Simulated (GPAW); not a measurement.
# Bands of CaS along high-symmetry lines

Oldhamite (CaS) in the cubic space group Fm3̄m; a = 5.686 Å. The bands below were taken from an LDA calculation by GPAW (a plane-wave cutoff of 450 eV). Dots are the computed points. Zero is the top of the valence band.

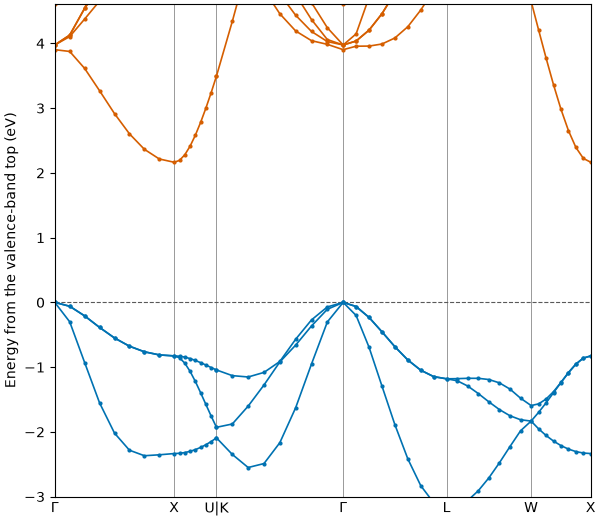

**Where on the path is the highest filled state?** At Γ.

**Where is the bottom of the conduction band?** At X.

**Is the gap on this path direct, and how large is it?** Indirect, 2.16 eV; the smallest vertical gap is 2.99 eV.

Gaps from LDA tend to fall short of measured ones, often by a third or more.

Measured cost of this study's runs, whether or not they are used above (GPAW, LDA, CaS, 2 atoms, cutoff 450 eV), all on 8 MPI ranks of AMD EPYC 7R43 (Zen 3), shared host:

| run | k-mesh | wall time |
| --- | --- | --- |
| SCF | 8×8×8 | 7.8 s |
| bands | – | 7.5 s |

Each time is that of one step. Some steps read the files of earlier runs, which need not all be listed here.
